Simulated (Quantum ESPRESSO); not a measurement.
**BP (F-43m): functionals and potentials for phonons**

Aim: how far do the phonons of BP (F-43m) hang on the functional and the potentials?

Calculated with Quantum ESPRESSO 7.5; DFT LDA, scalar-relativistic, plane waves, PseudoDojo norm-conserving pseudopotentials.

Experimental background.

For BP, zinc blende (metal-flux-grown single crystal, 100 K), “Thermal expansion coefficients of high thermal conducting BAs and BP materials” (2019, arxiv:1906.04101) gives, by single-crystal XRD (Mo K-alpha): lattice constant a (cubic a at 100 K) 4.5383 ± 0.0008 Å.

For BP, zinc blende (synthetic BP; powder or crystal not specified, 300 K), “Boron phosphide under pressure: in situ study by Raman scattering and X-ray diffraction” (2015, arxiv:1505.05714) gives, by Raman scattering, 514.5 nm, backscattering: Raman mode (TO at Gamma (T2), ambient spectrum) 794 cm⁻¹ [very weak band; the pressure fit in the same paper quotes about 797 cm-1].

### Step 1. The starting structure

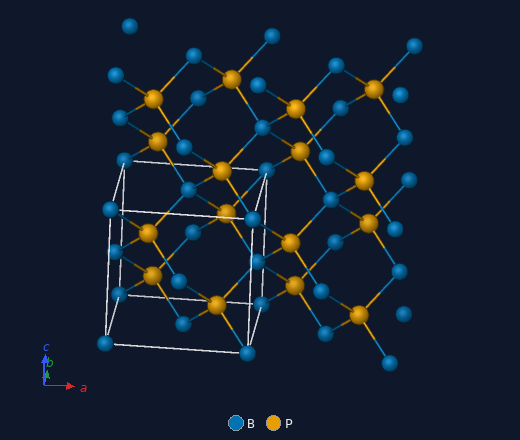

The starting structure, seen slightly off an axis (boron blue, phosphorus orange). 2×1×2 cells are drawn. This picture shows the conventional cell, with its axes. Bonds to atoms that aren't drawn are left out. Some periodic images of atoms are drawn too.

### Step 2. A probe with smearing

A cheap run with smearing and empty bands tells whether the crystal has a gap, which decides between fixed occupations and smearing later on.

probe.in

```
 &control
    calculation='scf',
    prefix='x',
    outdir='./tmp',
    pseudo_dir='./pseudo',
    tprnfor=.true.,
    tstress=.true.,
    verbosity='high',
 /
 &system
    ibrav=0,
    nat=2,
    ntyp=2,
    ecutwfc=76.0,
    occupations='smearing',
    smearing='gaussian',
    degauss=0.01,
 /
 &electrons
    conv_thr=1.0d-07,
    mixing_beta=0.7,
    electron_maxstep=100,
 /
ATOMIC_SPECIES
 B      10.8100  B.upf
 P      30.9738  P.upf
CELL_PARAMETERS angstrom
    -2.269000000    0.000000000    2.269000000
     0.000000000    2.269000000    2.269000000
    -2.269000000    2.269000000    0.000000000
ATOMIC_POSITIONS crystal
 B      0.000000000   0.000000000   0.000000000
 P      0.250000000   0.250000000   0.250000000
K_POINTS automatic
 6 6 6 0 0 0
```

Run with:

```
$ OMP_NUM_THREADS=1 mpirun -n 4 pw.x -nk 4 -in probe.in > probe.out
```

Output:

```text
[banners, grids, parts of the stress and lines that vanish by symmetry left out]
Program PWSCF v.7.5
     Message from routine setup:
     using ibrav=0 with symmetry is DISCOURAGED, use correct ibrav instead
[...]
kinetic-energy cutoff     =      76.0000  Ry
     charge density cutoff     =     304.0000  Ry
     scf convergence threshold =      1.0E-07
[...]
Exchange-correlation= SLA  PW   NOGX NOGC
                           (   1   4   0   0   0   0   0)
[...]
24 Sym. Ops. (no inversion) found
[...]
(     0          1          0      )
                  (     0          0          1      )
[...]
(  0.0000000  1.0000000  0.0000000 )
                  ( -0.0000000 -0.0000000  1.0000000 )
[...]
(     1          0         -1      )
                  (     0          0         -1      )
[...]
(  0.0000000  1.0000000  0.0000000 )
[...]
(    -1          0          1      )
                  (    -1          0          0      )
[...]
( -0.0000000 -0.0000000  1.0000000 )
                  (  0.0000000 -1.0000000 -0.0000000 )
[...]
number of k points=    16  Gaussian smearing, width (Ry)=  0.0100
[...]
End of self-consistent calculation
[...]
the Fermi energy is     9.6465 ev
!    total energy              =     -19.88979683 Ry
[...]
convergence has been achieved in   6 iterations
[...]
atom    1 type  1   force =    -0.00000000   -0.00000000    0.00000000
     atom    2 type  2   force =     0.00000000    0.00000000   -0.00000000
[...]
Total force =     0.000000     Total SCF correction =     0.000000
[...]
total   stress  (Ry/bohr**3)                   (kbar)     P=      -54.66
[...]
XML data file, charge density, pseudopotentials, collected wavefunctions

   JOB DONE.
```

Run time: 1.7 s. Hardware: 4 MPI ranks of Arm Neoverse V1, shared host.

Numbers from this step:

```yaml
volume_per_atom: 11.68 Å³
pressure: -5.466 GPa
gap_on_the_k_mesh: 1.315 eV
```

A gap of 1.3 eV opens on this mesh, so the crystal is taken as an insulator; the start stands at -5.5 GPa.

### Step 3. Relaxation

The relaxation runs at a cutoff a fifth above that of the response, since stress converges more slowly with the basis than frequencies do. Forces and stress are brought to rest with tight thresholds.

relax.in

```
 &control
    calculation='vc-relax',
    prefix='x',
    outdir='./tmp',
    pseudo_dir='./pseudo',
    tprnfor=.true.,
    tstress=.true.,
    forc_conv_thr=2.0d-05,
    etot_conv_thr=1.0d-07,
    nstep=40,
 /
 &system
    ibrav=0,
    nat=2,
    ntyp=2,
    ecutwfc=91,
    occupations='fixed',
    nbnd=6,
 /
 &electrons
    conv_thr=1.0d-11,
    mixing_beta=0.7,
    electron_maxstep=100,
 /
 &ions
 /
 &cell
    press_conv_thr=0.2,
 /
ATOMIC_SPECIES
 B      10.8100  B.upf
 P      30.9738  P.upf
CELL_PARAMETERS angstrom
    -2.269000000    0.000000000    2.269000000
     0.000000000    2.269000000    2.269000000
    -2.269000000    2.269000000    0.000000000
ATOMIC_POSITIONS crystal
 B      0.000000000   0.000000000   0.000000000
 P      0.250000000   0.250000000   0.250000000
K_POINTS automatic
 10 10 10 0 0 0
```

Run with:

```
$ OMP_NUM_THREADS=1 mpirun -n 4 pw.x -nk 4 -in relax.in > relax.out
```

Output:

```text
[banners, grids, parts of the stress and lines that vanish by symmetry left out]
[banner, memory and clock lines left out]
Program PWSCF v.7.5

[...]
kinetic-energy cutoff     =      91.0000  Ry
     charge density cutoff     =     364.0000  Ry
     scf convergence threshold =      1.0E-11
[...]
energy convergence thresh.=      1.0E-07
     force convergence thresh. =      2.0E-05
     press convergence thresh. =      2.0E-01
     Exchange-correlation= SLA  PW   NOGX NOGC
                           (   1   4   0   0   0   0   0)
[...]
24 Sym. Ops. (no inversion) found
[...]
number of k points=    47
[...]
End of self-consistent calculation
[...]
highest occupied, lowest unoccupied level (ev):     9.0221   10.2231
!    total energy              =     -19.89111650 Ry
[...]
convergence has been achieved in   8 iterations
[...]
atom    1 type  1   force =     0.00000000   -0.00000000    0.00000000
     atom    2 type  2   force =    -0.00000000    0.00000000   -0.00000000
     Total force =     0.000000     Total SCF correction =     0.000000
[...]
total   stress  (Ry/bohr**3)                   (kbar)     P=      -55.52
[...]
number of bfgs steps    =   0
[...]
CELL_PARAMETERS (angstrom)
[...]
ATOMIC_POSITIONS (crystal)
B                0.0000000000        0.0000000000       -0.0000000000
P                0.2500000000        0.2500000000        0.2500000000
[...]
New effective cutoffs (rho, wfc):  369.84   92.72
[...]
End of self-consistent calculation
[...]
highest occupied, lowest unoccupied level (ev):     9.4090   10.5783
!    total energy              =     -19.89210706 Ry
[...]
convergence has been achieved in   7 iterations
[...]
atom    1 type  1   force =     0.00000000    0.00000000   -0.00000000
     atom    2 type  2   force =    -0.00000000   -0.00000000    0.00000000
     Total force =     0.000000     Total SCF correction =     0.000000
[...]
total   stress  (Ry/bohr**3)                   (kbar)     P=       -9.36
[...]
number of bfgs steps    =   1
[...]
CELL_PARAMETERS (angstrom)
[...]
ATOMIC_POSITIONS (crystal)
B               -0.0000000000        0.0000000000        0.0000000000
P                0.2500000000        0.2500000000        0.2500000000
[...]
New effective cutoffs (rho, wfc):  371.24   93.07
[...]
End of self-consistent calculation
[...]
highest occupied, lowest unoccupied level (ev):     9.4870   10.6499
!    total energy              =     -19.89213340 Ry
[...]
convergence has been achieved in   9 iterations
[...]
atom    1 type  1   force =     0.00000000   -0.00000000    0.00000000
     atom    2 type  2   force =     0.00000000    0.00000000   -0.00000000
     Total force =     0.000000     Total SCF correction =     0.000000
[...]
total   stress  (Ry/bohr**3)                   (kbar)     P=        0.45
[...]
number of bfgs steps    =   2
[...]
CELL_PARAMETERS (angstrom)
[...]
ATOMIC_POSITIONS (crystal)
B               -0.0000000000        0.0000000000        0.0000000000
P                0.2500000000        0.2500000000        0.2500000000
[...]
New effective cutoffs (rho, wfc):  371.17   93.06
[...]
End of self-consistent calculation
[...]
highest occupied, lowest unoccupied level (ev):     9.4834   10.6466
!    total energy              =     -19.89213346 Ry
[...]
convergence has been achieved in   6 iterations
[...]
atom    1 type  1   force =     0.00000000    0.00000000   -0.00000000
     atom    2 type  2   force =    -0.00000000   -0.00000000    0.00000000
     Total force =     0.000000     Total SCF correction =     0.000000
[...]
total   stress  (Ry/bohr**3)                   (kbar)     P=       -0.00
[...]
bfgs converged in   4 scf cycles and   3 bfgs steps
[...]
End of BFGS Geometry Optimization
     Final enthalpy           =     -19.8921334575 Ry
     File ./tmp/x.bfgs deleted, as requested
[...]
CELL_PARAMETERS (angstrom)
[...]
ATOMIC_POSITIONS (crystal)
B               -0.0000000000        0.0000000000        0.0000000000
P                0.2500000000        0.2500000000        0.2500000000
[...]
Final scf calculation at the relaxed structure.
[...]
kinetic-energy cutoff     =      91.0000  Ry
     charge density cutoff     =     364.0000  Ry
     scf convergence threshold =      1.0E-13
[...]
press convergence thresh. =      2.0E-01
     Exchange-correlation= SLA  PW   NOGX NOGC
                           (   1   4   0   0   0   0   0)
[...]
24 Sym. Ops. (no inversion) found
[...]
number of k points=    47
[...]
c_bands:  1 eigenvalues not converged
     c_bands:  1 eigenvalues not converged
     c_bands:  1 eigenvalues not converged
     c_bands:  1 eigenvalues not converged
     c_bands:  1 eigenvalues not converged
     c_bands:  1 eigenvalues not converged
     c_bands:  1 eigenvalues not converged
[...]
End of self-consistent calculation
[...]
highest occupied, lowest unoccupied level (ev):     9.4834   10.6466
!    total energy              =     -19.89213128 Ry
[...]
convergence has been achieved in  10 iterations
[...]
atom    1 type  1   force =     0.00000000    0.00000000    0.00000000
     atom    2 type  2   force =     0.00000000    0.00000000   -0.00000000
     Total force =     0.000000     Total SCF correction =     0.000000
[...]
total   stress  (Ry/bohr**3)                   (kbar)     P=       -0.01
[...]
XML data file, charge density, pseudopotentials, collected wavefunctions
```

Elapsed: 17 s, on 4 MPI ranks; 66 s of CPU time.

Step by step:

| step | energy less that of the first step (eV) | largest force (eV/Å) | pressure (GPa) | volume (Å³) |
| --- | --- | --- | --- | --- |
| 1 | 0.0000 | 0.0000 | -5.55 | 23.36 |
| 2 | -0.0135 | 0.0000 | -0.94 | 22.71 |
| 3 | -0.0138 | 0.0000 | 0.04 | 22.58 |
| 4 | -0.0138 | 0.0000 | 0.00 | 22.59 |
| 5 | -0.0138 | 0.0000 | 0.00 | 22.59 |

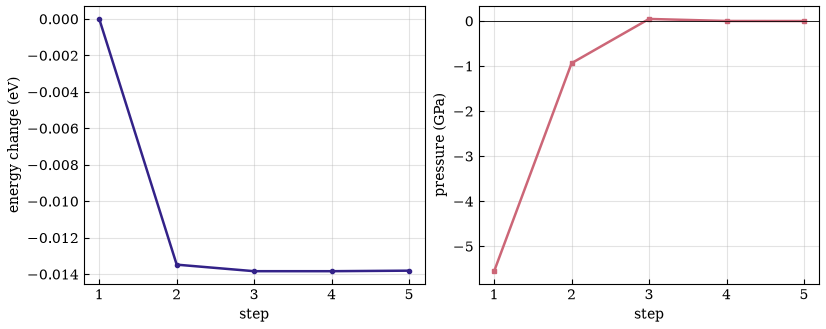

Energy and pressure along the relaxation.

| conventional cell, symmetrised | before | after | change |
| --- | --- | --- | --- |
| a (Å) | 4.538 | 4.487 | -1.1 % |
| b (Å) | 4.538 | 4.487 | -1.1 % |
| c (Å) | 4.538 | 4.487 | -1.1 % |
| volume (Å³/atom) | 11.68 | 11.29 | -3.3 % |

The relaxed structure:

```
CELL_PARAMETERS angstrom
-2.24355 0.00000 2.24355
0.00000 2.24355 2.24355
-2.24355 2.24355 0.00000
ATOMIC_POSITIONS crystal
B 0.00000 0.00000 0.00000
P 0.25000 0.25000 0.25000
```

The last row of the table of steps is pw.x's closing run on a basis chosen anew for the final cell, so its energy can jump.

Numbers from this step:

```yaml
volume_per_atom: 11.29 Å³
pressure: -0.001 GPa
gap_on_the_k_mesh: 1.163 eV
```

The volume changes by -3.3 % from the cell with which this run began.

### Step 4. Ground state

Perturbation theory inherits every error of the wavefunctions, so the threshold is set near the limit of the arithmetic. With a gap, occupations are fixed, which also allows the response to an electric field.

scf.in

```
 &control
    calculation='scf',
    prefix='x',
    outdir='./tmp',
    pseudo_dir='./pseudo',
    tprnfor=.true.,
    tstress=.true.,
 /
 &system
    ibrav=0,
    nat=2,
    ntyp=2,
    ecutwfc=76.0,
    occupations='fixed',
    nbnd=6,
 /
 &electrons
    conv_thr=1.0d-12,
    mixing_beta=0.7,
    electron_maxstep=100,
 /
ATOMIC_SPECIES
 B      10.8100  B.upf
 P      30.9738  P.upf
CELL_PARAMETERS angstrom
    -2.243546484    0.000000000    2.243546484
     0.000000000    2.243546484    2.243546484
    -2.243546484    2.243546484    0.000000000
ATOMIC_POSITIONS crystal
 B      0.000000000   0.000000000   0.000000000
 P      0.250000000   0.250000000   0.250000000
K_POINTS automatic
 12 12 12 0 0 0
```

Run with:

```
$ OMP_NUM_THREADS=1 mpirun -n 4 pw.x -nk 4 -in scf.in > scf.out
```

Output:

```text
[banners, grids, parts of the stress and lines that vanish by symmetry left out]
[banner, memory and clock lines left out]
Program PWSCF v.7.5

[...]
kinetic-energy cutoff     =      76.0000  Ry
     charge density cutoff     =     304.0000  Ry
     scf convergence threshold =      1.0E-12
[...]
Exchange-correlation= SLA  PW   NOGX NOGC
                           (   1   4   0   0   0   0   0)
[...]
24 Sym. Ops. (no inversion) found
[...]
number of k points=    72
[...]
c_bands:  1 eigenvalues not converged
[...]
End of self-consistent calculation
[...]
highest occupied, lowest unoccupied level (ev):     9.4834   10.6406
!    total energy              =     -19.89209623 Ry
[...]
convergence has been achieved in  10 iterations
[...]
atom    1 type  1   force =     0.00000000    0.00000000    0.00000000
     atom    2 type  2   force =     0.00000000    0.00000000    0.00000000
     Total force =     0.000000     Total SCF correction =     0.000000
[...]
total   stress  (Ry/bohr**3)                   (kbar)     P=       -0.46
[...]
XML data file, charge density, pseudopotentials, collected wavefunctions
```

The job ended after 5.4 s (4 MPI ranks).

Read from the output:

```
pressure          : -0.04600 GPa
gap on the k-mesh : 1.157 eV
```

The cell stands at -0.046 GPa, close enough for phonons.

(Continued in part 2 of 4.)

[Host names and launcher messages were left out of these logs when they were recorded.]

[Logs are printed without paths, hosts, clocks, repeated set-up lines and the standing remarks that a program may print on its own settings, such as how far it seeks lower states.]

[Hosts, paths, dates, database ids (printed as entryN), source tags and the programs' standing remarks are cut or masked in the printed files.]
